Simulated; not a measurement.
# A wrong correction and its price: V_S(1) in SrAl₂S₄

An S vacancy (V_S(1)) in SrAl₂S₄ (Cccm), in a supercell of 56 atoms. The total energies were computed with PBEsol. The number in brackets tells inequivalent sites apart, in the order of the run's input. The same total energies are turned into formation energies twice: with the image charges screened by the host's static dielectric constant, and with the electronic dielectric constant.

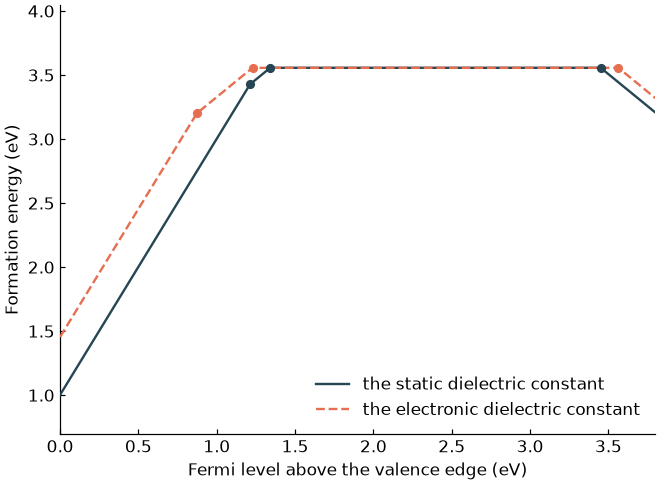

| charge state | static dielectric constant (eV) | the electronic dielectric constant (eV) | difference (eV) |
| --- | --- | --- | --- |
| +2 | 1.00 | 1.45 | 0.45 |
| +1 | 2.21 | 2.33 | 0.11 |
| 0 | 3.56 | 3.56 | 0.00 |
| −1 | 7.01 | 7.12 | 0.11 |

The ions were relaxed, so their share of the screening is missing; the state +2 shifts up by 0.45 eV, while the neutral one stays. ε(+2/+1) moves from 1.21 to 0.87 eV above the valence edge. Energies are for the Fermi level at the valence edge, with pure elements as references.

Wall times in the study that this comes from, which may hold more runs than are used here, all on 4 threads of Arm Neoverse V1, shared host:

| run | level | formula | atoms | charge | k-mesh | cutoff | runs | wall time |
| --- | --- | --- | --- | --- | --- | --- | --- | --- |
| relaxation of atoms | PBEsol, spin-polarised | Sr8Al16S31 | 55 | -1 | 1×1×1 | 420 eV | 1 | 3.8 min |
| relaxation of atoms | PBEsol | Sr8Al16S31 | 55 | 0 | 1×1×1 | 420 eV | 1 | 65 s |
| relaxation of atoms | PBEsol, spin-polarised | Sr8Al16S31 | 55 | +1 | 1×1×1 | 420 eV | 1 | 5.2 min |
| relaxation of atoms | PBEsol | Sr8Al16S31 | 55 | +2 | 1×1×1 | 420 eV | 1 | 1.8 min |
| relaxation of atoms | PBEsol | SrAl2S4 | 28 | 0 | 1×1×2 | 420 eV | 1 | 9.2 s |
| SCF and bands | PBEsol | SrAl2S4 | 14 | 0 | 6×6×3 | 420 eV | 2 | 2.3 min each |
| SCF and fields at the nuclei, from a saved state | PBEsol, spin-polarised | Sr8Al16S31 | 55 | -1 | 2×2×2 | 420 eV | 1 | 3.1 min |
| SCF, from a saved state | PBEsol | Sr8Al16S31 | 55 | 0 | 2×2×2 | 420 eV | 4 | 71 to 86 s each |
| SCF and fields at the nuclei, from a saved state | PBEsol, spin-polarised | Sr8Al16S31 | 55 | +1 | 2×2×2 | 420 eV | 1 | 2.8 min |
| SCF, from a saved state | PBEsol | Sr8Al16S31 | 55 | +2 | 2×2×2 | 420 eV | 1 | 88 s |
| SCF | PBEsol | SrAl2S4 | 28 | 0 | 2×2×4 | 420 eV | 1 | 26 s |
| place-levels (post-processing) | PBEsol | Sr8Al16S31 | 55 | 0 | – | – | 1 | 0.49 s |
| place-levels (post-processing) (altered settings) | PBEsol | Sr8Al16S31 | 55 | 0 | – | – | 1 | 0.45 s |

Each time is that of one step. Some steps read the files of earlier runs, which need not all be listed here.
